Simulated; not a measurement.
# Angle-resolved view of monolayer V2O5

How far below the vacuum do the levels of monolayer V2O5 lie, and where along the normal do they sit?

Program: an electronic-structure code. Level of theory: DFT, PBEsol+U, plane-wave PAW, default files, scalar-relativistic. Results are calculated unless marked as measured.

## Step 1: The structure

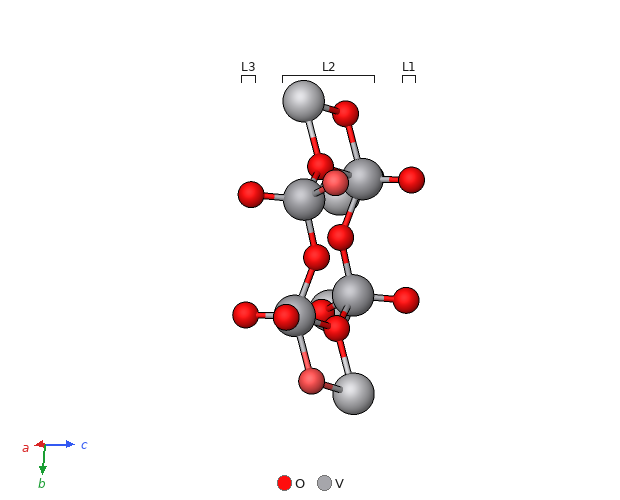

Start, viewed from the side, with the c axis across the page; oxygen red, vanadium grey. Some periodic images of atoms are drawn too.

The cell holds 14 atoms: 10 O and 4 V. Cell: a = 6.279 Å, b = 6.416 Å, c = 19.595 Å, α = 90.0°, β = 90.0°, γ = 75.7°. It derives from V2O5. How the cell was made: sheets cut from a layered crystal; 1 sheet. Regions: L1, 2 atoms (2 O); L2, 10 atoms (6 O and 4 V); L3, 2 atoms (2 O). Vacuum lies along c.

## Step 2: Bands by layer

The main run: bands along the zone's path, the projected DOS and the planar potential.

input.yaml

```yaml
crystal:
  lattice:
    - [6.2788534882, -0.00967929, 0.0]
    - [1.5930051214, 6.2152209328, 0.0]
    - [0.0, 0.0, 19.5947179511]
  atoms:
    - { symbol: O, position: [0.4684417508, 0.2914801259, 0.6150915256] }
    - { symbol: O, position: [0.1612882319, 0.8596286678, 0.5981675917] }
    - { symbol: O, position: [0.1179886743, 0.2898819657, 0.5352543216] }
    - { symbol: V, position: [0.4063158941, 0.2898430212, 0.5378126395], spin: 2.0 }
    - { symbol: V, position: [0.251324033, 0.8353726811, 0.5227915244], spin: 2.0 }
    - { symbol: O, position: [0.4634197366, 0.9845416777, 0.5113070124] }
    - { symbol: O, position: [0.3623476839, 0.563225766, 0.5062787817] }
    - { symbol: O, position: [0.7871519181, 0.6462220251, 0.4937212183] }
    - { symbol: O, position: [0.6860798654, 0.2249061134, 0.4886929876] }
    - { symbol: V, position: [0.898175569, 0.37407511, 0.4772084756], spin: 2.0 }
    - { symbol: V, position: [0.7431837079, 0.91960477, 0.4621873605], spin: 2.0 }
    - { symbol: O, position: [0.0315109277, 0.9195658254, 0.4647456784] }
    - { symbol: O, position: [-0.0117886299, 0.3498191234, 0.4018324083] }
    - { symbol: O, position: [0.6810578512, 0.9179676653, 0.3849084744] }
magnetization:
  spin_polarized: true
kpoints:
  mp_grid: { grid: [4, 4, 1] }
scf:
  occupations: { method: fermi_dirac, width: 0.02 }
  n_extra_bands: 17
hamiltonian:
  xc: pbesol
  pseudopotentials: { kind: paw }
  hubbard:
    projectors: ortho-atomic
    sites: [{ species: V, l: d, u_eff: 3.25 }]
output:
  forces: true
  write_potential: true
  volumetric_format: []
  dos:
    projected: true
    de: 0.05
    e_range: [-30, 12]
    method: { smearing: { sigma: 0.12, scheme: gaussian } }
  eigenstates:
    kpoints:
      - [0.5, 0.0, 0.0]
      - [0.4375, 0.0, 0.0]
      - [0.375, 0.0, 0.0]
      - [0.3125, 0.0, 0.0]
      - [0.25, 0.0, 0.0]
      - [0.1875, 0.0, 0.0]
      # [... 30 more points ...]
      - [0.41666667, -0.41666667, 0.0]
      - [0.45833333, -0.45833333, 0.0]
    e_range: [-8.0, 6.0]
    unfold:
      supercell_matrix: [[1, 0, 0], [0, 1, 0], [0, 0, 1]]
      layers:
        axis: 3
        edges: [0.180772, 0.433976, 0.452238, 0.547762, 0.56733, 0.819227]
```

Run with:

```bash
> dft run input.yaml --threads 8 --pin off --max-ram 20480MiB --backend cpu --events-out ev --progress --plain --runs-dir out
```

Numbers of over 12 decimals in the logs are rounded to 6 here.

The log of the run:

```text
Warning: the band count 73 (scf.n_extra_bands) hosts the net moment |M| = 8.0000 μB (N_el = 112) but caps the reachable moment at 2·n_bands − N_el = 34.0000 μB, below the 74 bands that the automatic rule leaves for it — a moment growing past the seed, or the majority channel's smearing tail, pins there with fewer empty majority states than that count leaves; raise or omit scf.n_extra_bands unless the cap is intended
scf.n_extra_bands = 17 over 56 filled bands (N_el = 112.0): the run solves 73 bands
Engine: dft, aarch64-unknown-linux-gnu
Pseudopotentials: kind: paw
Pseudopotential: O, paw, valence charge 6, recommended cutoff 420 eV (normal), O.paw
Pseudopotential: V, paw, valence charge 13, recommended cutoff 420 eV (normal), V.paw
Functional definition: PBEsol
  exchange = pbesol_x
  correlation = pbesol_c
Crystal: 14 atoms, lattice volume = 764.975 Å³
Basis set: ecut = 420 eV, 14939 PW (Γ), exchange–correlation on 90×90×270 points (8 copies of the dense FFT grid, shifted against one another)
Bands: 73, of which v1, the nominal top of the filled ones, is band 56 counted from 1 (55 counted from 0)
Symmetry: 2 space group operations
Space group: P-1 (ITA 2), of the structure as read, at distance tolerance 9.1e-5 Å
Magnetic group: BNS 2.4 (UNI 4), of the structure as read, at distance tolerance 9.1e-5 Å
k-points: 10 of 16
Non-local potential: O, projectors of the file, l = 0: 2, l = 1: 2, l = 2: 1
Non-local potential: V, projectors of the file, l = 0: 3, l = 1: 2, l = 2: 3, l = 3: 1
PAW form: soft (Blöchl's): semilocal exchange-correlation on the pseudo side does not see the compensation charge
PAW frozen core: O, regenerated for the run's functional, and the local potential with it (the file was generated under x = pbe(κ = 0.804, μ = 0.219515), c = pbe(β = 0.066725))
PAW frozen core: V, regenerated for the run's functional, and the local potential with it (the file was generated under x = pbe(κ = 0.804, μ = 0.219515), c = pbe(β = 0.066725))
PAW one-centre angular grid: O, 110 points (default); XC on 64 Gauss nodes
PAW one-centre angular grid: V, 590 points (default); XC on 64 Gauss nodes
Initial density: superposition of atomic densities (neutral atoms: chi_scale 0, normalization atom)
Starting moments: Σ|m| = 8 μB on 4 of 14 sites
Initial wavefunctions: pseudopotential atomic-orbital guess
Functional: x = pbesol(κ = 0.804, μ = 0.123457), c = pbesol(β = 0.046)
SCF iter   1: F=—  HF=-17159.137839 eV  |F-HF|=—  |Δ(HF+E_count)|=         —  Δρ=8.47e-2 (↑8.47e-2 ↓5.28e-2)  dr2=1.11e2  dr2_m=1.06e1  M=0.000 μB ∫|m|=2.437 μB  β_m=0.30  ethr=3.10e-3  ⟨swp⟩=7.5  Hψ=5577  notcnv=0
preconditioner: auto → Resta (q_TF=auto, 1.981 Å⁻¹)  ε∞=1.9  [insulator: Δε(μ)=4.917 eV  Ē_g=13.022 eV  σ=0.020 eV  W_gap=1.00  n_scr=88 (ndim 8)  ℏωp=12.0 eV  f_vac=0.707  D(μ)=0.00/eV (n_scr^D=0)  ε∞_Penn≈1.9  vacuum switching on, ρ_ref=1.2e-2 e/Å³]
spin=Collinear: Resta preconditioning applied to the charge; magnetization (m = ρ↑ − ρ↓) channel mixes plain (no charge-response kernel on spin).
SCF iter   2: F=—  HF=-17145.453704 eV  |F-HF|=—  |Δ(HF+E_count)|=    1.37e1  Δρ=4.95e-2 (↑4.30e-2 ↓4.95e-2)  dr2=7.08e1  dr2_m=2.51e0  M=0.000 μB ∫|m|=6.129 μB  β_m=0.30  ethr=3.10e-3  ⟨swp⟩=4.0  Hψ=3830  notcnv=0  defer=223
SCF iter   3: F=—  HF=-17141.795899 eV  |F-HF|=—  |Δ(HF+E_count)|=    3.66e0  Δρ=3.23e-2 (↑3.23e-2 ↓1.85e-2)  dr2=1.09e1  dr2_m=2.68e0  M=0.000 μB ∫|m|=3.321 μB  β_m=0.30  ethr=3.10e-3  ⟨swp⟩=3.0  Hψ=3116  notcnv=0  defer=187
SCF iter   4: F=—  HF=-17140.842552 eV  |F-HF|=—  |Δ(HF+E_count)|=   9.53e-1  Δρ=1.53e-2 (↑1.53e-2 ↓1.44e-2)  dr2=7.42e-1  dr2_m=1.25e0  M=0.000 μB ∫|m|=3.389 μB  β_m=0.30  ethr=3.10e-3  ⟨swp⟩=2.2  Hψ=2502  notcnv=0  defer=205
SCF iter   5: F=—  HF=-17141.121750 eV  |F-HF|=—  |Δ(HF+E_count)|=   2.79e-1  Δρ=1.33e-2 (↑8.79e-3 ↓1.33e-2)  dr2=8.34e-1  dr2_m=6.99e-1  M=0.000 μB ∫|m|=3.142 μB  β_m=0.30  ethr=6.63e-4  ⟨swp⟩=3.3  Hψ=2193  notcnv=0  defer=205
SCF iter   6: F=—  HF=-17141.247948 eV  |F-HF|=—  |Δ(HF+E_count)|=   1.26e-1  Δρ=9.31e-3 (↑7.73e-3 ↓9.31e-3)  dr2=1.39e-1  dr2_m=4.79e-1  M=0.000 μB ∫|m|=2.707 μB  β_m=0.30  ethr=6.63e-4  ⟨swp⟩=3.1  Hψ=1939  notcnv=0  defer=205
SCF iter   7: F=—  HF=-17141.361208 eV  |F-HF|=—  |Δ(HF+E_count)|=   1.13e-1  Δρ=7.60e-3 (↑7.60e-3 ↓6.36e-3)  dr2=3.35e-2  dr2_m=3.38e-1  M=0.000 μB ∫|m|=2.342 μB  β_m=0.30  ethr=1.24e-4  ⟨swp⟩=2.2  Hψ=2155  notcnv=0  defer=205
Mixer restart at iter 7: flushing history
spin-set hold released at iteration 7 (site moments contracting): the magnetisation degrees of freedom join the quasi-Newton model from the next iteration; the mixer history was flushed
SCF iter   8: F=—  HF=-17141.443133 eV  |F-HF|=—  |Δ(HF+E_count)|=   8.19e-2  Δρ=6.39e-3 (↑4.94e-3 ↓6.39e-3)  dr2=3.27e-2  dr2_m=2.22e-1  M=0.000 μB ∫|m|=2.102 μB  β_m=0.65  ethr=2.99e-5  ⟨swp⟩=2.8  Hψ=2014  notcnv=0  defer=205
SCF iter   9: F=—  HF=-17141.677185 eV  |F-HF|=—  |Δ(HF+E_count)|=   2.34e-1  Δρ=8.87e-3 (↑8.87e-3 ↓2.21e-3)  dr2=1.04e0  dr2_m=1.10e-1  M=0.000 μB ∫|m|=1.410 μB  β_m=0.17  ethr=2.92e-5  ⟨swp⟩=4.2  Hψ=2944  notcnv=0  defer=205  recentre
SCF iter  10: F=—  HF=-17141.525313 eV  |F-HF|=—  |Δ(HF+E_count)|=   1.52e-1  Δρ=4.37e-3 (↑4.37e-3 ↓4.36e-3)  dr2=1.90e-3  dr2_m=1.33e-1  M=0.000 μB ∫|m|=1.673 μB  β_m=0.44  ethr=2.92e-5  ⟨swp⟩=3.2  Hψ=3077  notcnv=0  defer=205
SCF iter  11: F=—  HF=-17141.656094 eV  |F-HF|=—  |Δ(HF+E_count)|=   1.31e-1  Δρ=2.00e-3 (↑1.33e-3 ↓2.00e-3)  dr2=4.83e-2  dr2_m=9.65e-3  M=0.000 μB ∫|m|=0.527 μB  β_m=0.40  ethr=1.69e-6  ⟨swp⟩=3.5  Hψ=3632  notcnv=0  defer=205
SCF iter  12: F=—  HF=-17141.659319 eV  |F-HF|=—  |Δ(HF+E_count)|=   3.23e-3  Δρ=5.96e-4 (↑4.15e-4 ↓5.96e-4)  dr2=5.23e-3  dr2_m=9.32e-4  M=0.000 μB ∫|m|=0.085 μB  β_m=0.46  ethr=1.69e-6  ⟨swp⟩=3.2  Hψ=3158  notcnv=0  defer=205
SCF iter  13: F=—  HF=-17141.659868 eV  |F-HF|=—  |Δ(HF+E_count)|=   5.49e-4  Δρ=3.54e-4 (↑3.27e-4 ↓3.54e-4)  dr2=3.39e-3  dr2_m=1.87e-4  M=0.000 μB ∫|m|=0.035 μB  β_m=0.38  ethr=1.69e-6  ⟨swp⟩=2.6  Hψ=2440  notcnv=0  defer=205
SCF iter  14: F=—  HF=-17141.659547 eV  |F-HF|=—  |Δ(HF+E_count)|=   3.21e-4  Δρ=1.74e-4 (↑1.74e-4 ↓1.56e-4)  dr2=1.25e-4  dr2_m=1.52e-4  M=0.000 μB ∫|m|=0.030 μB  β_m=0.58  ethr=1.69e-6  ⟨swp⟩=2.6  Hψ=2043  notcnv=0  defer=205
SCF iter  15: F=—  HF=-17141.659685 eV  |F-HF|=—  |Δ(HF+E_count)|=   1.37e-4  Δρ=8.00e-5 (↑7.22e-5 ↓8.00e-5)  dr2=2.87e-5  dr2_m=3.48e-5  M=0.000 μB ∫|m|=0.018 μB  β_m=0.79  ethr=1.12e-7  ⟨swp⟩=2.0  Hψ=2111  notcnv=0  defer=205
SCF iter  16: F=—  HF=-17141.659744 eV  |F-HF|=—  |Δ(HF+E_count)|=   5.92e-5  Δρ=6.54e-5 (↑5.32e-5 ↓6.54e-5)  dr2=1.10e-4  dr2_m=2.84e-6  M=0.000 μB ∫|m|=0.004 μB  β_m=0.59  ethr=2.56e-8  ⟨swp⟩=2.2  Hψ=2468  notcnv=0  defer=205
SCF iter  17: F=—  HF=-17141.659725 eV  |F-HF|=—  |Δ(HF+E_count)|=   1.91e-5  Δρ=1.70e-5 (↑1.70e-5 ↓1.40e-5)  dr2=1.63e-6  dr2_m=1.30e-6  M=0.000 μB ∫|m|=0.003 μB  β_m=0.69  ethr=2.56e-8  ⟨swp⟩=2.0  Hψ=2053  notcnv=0  defer=205
SCF iter  18: F=—  HF=-17141.659726 eV  |F-HF|=—  |Δ(HF+E_count)|=   1.43e-6  Δρ=9.52e-6 (↑8.90e-6 ↓9.52e-6)  dr2=1.98e-6  dr2_m=1.78e-7  M=0.000 μB ∫|m|=0.001 μB  β_m=0.60  ethr=1.45e-9  ⟨swp⟩=2.1  Hψ=2115  notcnv=0  defer=205
SCF iter  19: F=—  HF=-17141.659726 eV  |F-HF|=—  |Δ(HF+E_count)|=   2.00e-7  Δρ=6.57e-6 (↑3.90e-6 ↓6.57e-6)  dr2=5.35e-7  dr2_m=8.52e-8  M=0.000 μB ∫|m|=0.001 μB  β_m=0.58  ethr=1.45e-9  ⟨swp⟩=2.0  Hψ=2026  notcnv=0  defer=205
SCF iter  20: F=—  HF=-17141.659726 eV  |F-HF|=—  |Δ(HF+E_count)|=   8.53e-8  Δρ=4.73e-6 (↑4.73e-6 ↓3.95e-6)  dr2=5.12e-7  dr2_m=1.85e-8  M=0.000 μB ∫|m|=0.001 μB  β_m=0.43  ethr=4.77e-10  ⟨swp⟩=2.0  Hψ=1986  notcnv=0  defer=205
iter 21 did not close the SCF: its close was put off for a magnetic moment that had not settled (scf_convergence_deferred on its scf_iter line)
SCF iter  21: F=-17141.659726 eV  HF=-17141.659726 eV  |F-HF|=5.92e-8  |Δ(HF+E_count)|=   6.31e-8  Δρ=2.07e-6 (↑2.07e-6 ↓1.65e-6)  dr2=7.16e-8  dr2_m=1.18e-8  M=0.000 μB ∫|m|=0.000 μB  β_m=0.42  ethr=8.93e-11  ⟨swp⟩=15.2  Hψ=11055  notcnv=0
iter 22 did not close the SCF: its close was put off for a magnetic moment that had not settled (scf_convergence_deferred on its scf_iter line)
SCF iter  22: F=-17141.659726 eV  HF=-17141.659726 eV  |F-HF|=5.20e-10  |Δ(HF+E_count)|=   2.64e-9  Δρ=1.35e-6 (↑8.91e-7 ↓1.35e-6)  dr2=4.72e-9  dr2_m=8.24e-9  M=0.000 μB ∫|m|=0.000 μB  β_m=0.62  ethr=6.39e-11  ⟨swp⟩=6.0  Hψ=7575  notcnv=0
iter 23 did not close the SCF: its close was put off for a magnetic moment that had not settled (scf_convergence_deferred on its scf_iter line)
SCF iter  23: F=-17141.659726 eV  HF=-17141.659726 eV  |F-HF|=3.38e-9  |Δ(HF+E_count)|=   7.71e-9  Δρ=7.26e-7 (↑7.26e-7 ↓5.42e-7)  dr2=4.70e-9  dr2_m=1.97e-9  M=0.000 μB ∫|m|=0.000 μB  β_m=0.65  ethr=4.21e-12  ⟨swp⟩=5.0  Hψ=7269  notcnv=0
iter 24 did not close the SCF: its close was put off for a magnetic moment that had not settled (scf_convergence_deferred on its scf_iter line)
SCF iter  24: F=-17141.659726 eV  HF=-17141.659726 eV  |F-HF|=3.63e-8  |Δ(HF+E_count)|=   5.68e-9  Δρ=1.24e-6 (↑8.15e-7 ↓1.24e-6)  dr2=3.90e-8  dr2_m=4.57e-10  M=0.000 μB ∫|m|=0.000 μB  β_m=0.43  ethr=4.19e-12  ⟨swp⟩=5.1  Hψ=7423  notcnv=0  recentre
iter 25 did not close the SCF: its close was put off for a magnetic moment that had not settled (scf_convergence_deferred on its scf_iter line)
SCF iter  25: F=-17141.659726 eV  HF=-17141.659726 eV  |F-HF|=3.46e-10  |Δ(HF+E_count)|=   4.22e-9  Δρ=2.30e-7 (↑2.30e-7 ↓1.11e-7)  dr2=5.17e-10  dr2_m=1.28e-10  M=0.000 μB ∫|m|=0.000 μB  β_m=0.47  ethr=4.19e-12  ⟨swp⟩=5.0  Hψ=7497  notcnv=0
SCF iter  26: F=-17141.659726 eV  HF=-17141.659726 eV  |F-HF|=7.64e-11  |Δ(HF+E_count)|=  8.37e-11  Δρ=1.06e-7 (↑8.79e-8 ↓1.06e-7)  dr2=8.25e-11  dr2_m=4.75e-11  M=0.000 μB ∫|m|=0.000 μB  ethr=1.00e-12  ⟨swp⟩=4.3  Hψ=6364  notcnv=0
SCF 1 converged in 26 iterations: F = -17141.659726 eV  dr2 = 8.25e-11
  greatest PAW one-centre occupation: 1.000 electrons in one spin orbital (limit 2), on the V atom at site 9 (counted from 0), in its partial waves of l = 0
WARN: the starting moments were not kept: the SCF closed with an absolute magnetisation of 1.8e-5 μB, where they sum to 8 μB in size (4 sites). That is at most 0.1 of that sum. Measured as dr2_m measures the in/out step, that magnetisation stands 4.0e-11 eV from none, at or under the dr2_threshold of 1.0e-7 eV: it is no larger than a step whose dr2_m would equal this threshold. The system may hold no moment; this SCF [...]
WARN: The output density's exchange-correlation potential varies sharply where the density is thin. Do not read a vacuum level from v_tot or v_xc, or from such a field of the output density. On a cell that repeats whose density bears no net charge and no dipole along the vacuum's axis use v_es (v_loc + v_h of the components); under efield.dipole_correction with no amplitude use v_es + v_field, which holds any externa [...]
NSCF: frozen V_eff on 38 k-points
SCF converged after 26 iterations
Magnetization: 0.0000 μB (56.0000 up, 56.0000 down)
Absolute magnetization: 0.0000 μB (∫|ρ↑−ρ↓|, with the PAW one-centre terms)
Spin contamination: 0.0000 ħ² per cell (⟨S²⟩ above its minimum at these occupations)
Per-site moments (μB) at R_I (Å): [(-1.1602547636200839e-6, 0.645305), (1.9532243677653584e-6, 0.649846), (-2.914405635974275e-7, 0.728896), (6.950912807508341e-7, 0.645305), (-1.3365235608794575e-6, 0.649846), (3.8254551461931134e-7, 0.757163), (-3.301761756984835e-7, 0.719078), (-3.3017617576996995e-7, 0.719078), (3.8254551445666185e-7, 0.757163), (-1.3365235608077227e-6, 0.649846), (6.950912806300802e-7, 0.645305), (-2.914405637201904e-7, 0.728896), (1.953224367821107e-6, 0.649846), (-1.1602547636229928e-6, 0.645305)]
Free energy (F): -17141.659726 eV
Harris-Foulkes:  -17141.659726 eV  (|F-HF|=7.64e-11)
Internal energy: -17141.659726 eV  (E = F + TS)
E sigma→0 (E₀):  -17141.659726 eV
Fermi energy:    -4.431343 eV
--- Per-component energies (eV) ---
  E_band       = -2509.738355
  E_kinetic    = 3078.819643
  E_local      = -72089.819343  (includes V_loc(G=0)·N_el)
  E_nonlocal   = 284.148784
  E_hartree    = 34457.784650
  E_xc         = -1237.810245
  E_vxc        = -1582.010859  (∫ρ·V_xc dr)
  E_hubbard    = 13.992606  (on-site DFT+U / exact-exchange correction)
  E_vhub       = 6.836262  (the Hubbard potential's part of the band-sum identity)
  E_paw        = -5854.035328  (= ΣΔE_a)
  E_vpaw       = -1123.307126  (= ΣTr[D̂ρ^β])
  E_aug_tail   = 0.025110  (compensation charges beyond the density's cutoff)
  E_ewald      = 24204.282801
  E_core_change = 0.951595  (= ΣΔE_core)
  E_smearing   = -0.000000  (= −TS)
  E_closure    = -0.000000  (closes the sum)
  Σ components = -17141.659726   (vs F -17141.659726, Δ=0.00e0)
--- Forces (eV/Å), atoms counted from 1 ---
  atom   1  O      0.00016366     0.00084283     0.01079785
  atom   2  O      0.00044002     0.00043712     0.00524081
  atom   3  O      0.00801532    -0.00389414     0.00216849
  atom   4  V     -0.00641163    -0.00323630     0.01738091
  atom   5  V     -0.00178528     0.01126249     0.01821984
  atom   6  O      0.00952399     0.00854701     0.00202711
  atom   7  O      0.00085781    -0.01119410     0.00005707
  atom   8  O     -0.00085781     0.01119410    -0.00005707
  atom   9  O     -0.00952399    -0.00854701    -0.00202711
  atom  10  V      0.00178528    -0.01126249    -0.01821984
  atom  11  V      0.00641163     0.00323630    -0.01738091
  atom  12  O     -0.00801532     0.00389414    -0.00216849
  atom  13  O     -0.00044002    -0.00043712    -0.00524081
  atom  14  O     -0.00016366    -0.00084283    -0.01079785
  max |Σ_I F_I| component: 1.73e-18 eV/Å
--- Band table (eV; the first three rows and the last of 20) ---
  k-point 0 ↑: bands = [... 52 lower, -6.2364, -6.1205, -5.9479, -5.8536, -2.7974, -2.7841, -2.0010, -1.9682, ... 13 higher]
  k-point 1 ↑: bands = [... 52 lower, -6.3072, -6.0800, -5.8625, -5.8341, -2.8617, -2.7854, -2.1364, -1.9452, ... 13 higher]
  k-point 2 ↑: bands = [... 52 lower, -6.2718, -6.0509, -5.9199, -5.8235, -2.8874, -2.8275, -2.0831, -1.9168, ... 13 higher]
  k-point 9 ↓: bands = [... 52 lower, -6.2556, -6.0441, -5.9669, -5.7091, -3.1463, -3.1112, -2.2772, -2.0898, ... 13 higher]
Occupation matrices written to <dir>
```

The job ended after 52 s (8 threads of Arm Neoverse V2, shared host; peak memory 4.5 GiB; 6.8 min of CPU time).

This step gave:

```
free energy                                                         : -17141.6597 eV
Fermi energy                                                        : -4.431 eV
symmetry operations                                                 : 2
gap on the k-mesh                                                   : 2.563 eV
zero of energy                                                      : valence-band maximum
share of occupied states in no projected shell                      : 0.005 of the occupied states in the window
ionisation potential, upper face                                    : 8.773 eV
upper vacuum level less the lowest empty level (Kohn–Sham affinity) : 6.210 eV
ionisation potential, lower face                                    : 8.773 eV
```

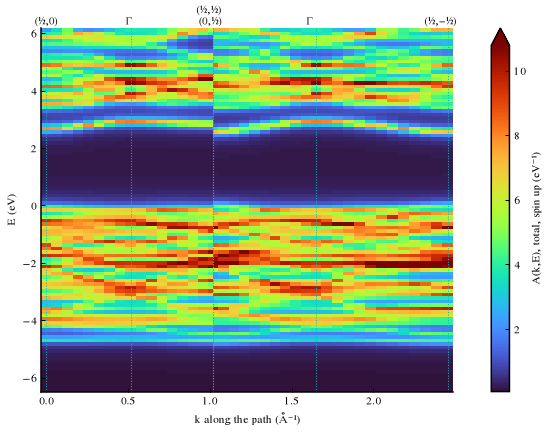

A(k,E), total, spin up over k along the path and E. Zero: valence-band maximum.

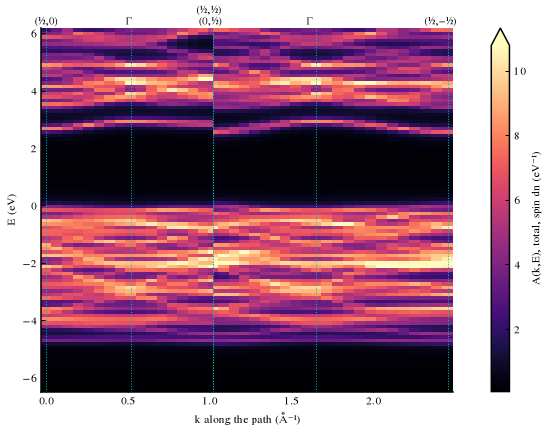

A(k,E), total, spin dn over k along the path and E. Zero: valence-band maximum.

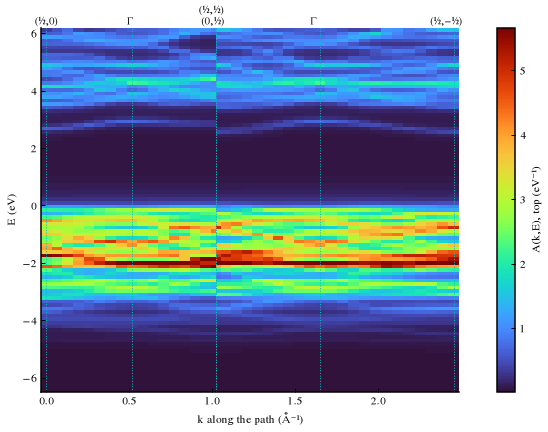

A(k,E), top over k along the path and E. Zero: valence-band maximum.

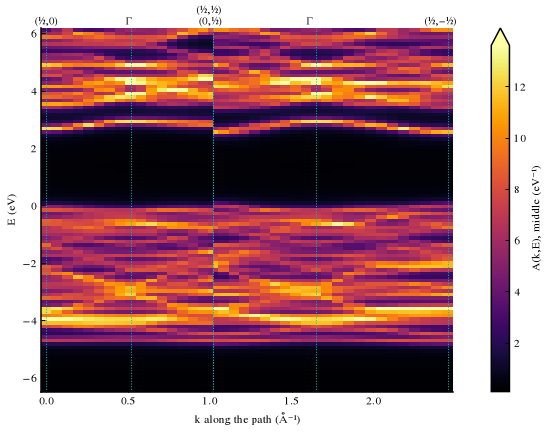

A(k,E), middle over k along the path and E. Zero: valence-band maximum.

(Part 1 of 2 ends here.)

[Logs are printed without paths, hosts, clocks, repeated set-up lines and the standing remarks that a program may print on its own settings, such as how far it seeks lower states.]

[Hosts, paths, dates, database ids (printed as entryN), source tags and the programs' standing remarks are cut or masked in the printed files.]

[Maps of the electrostatic potential energy from the program leave out the sawtooth potential of an applied field or a dipole correction, so their vacuum need not be flat; work functions include it.]
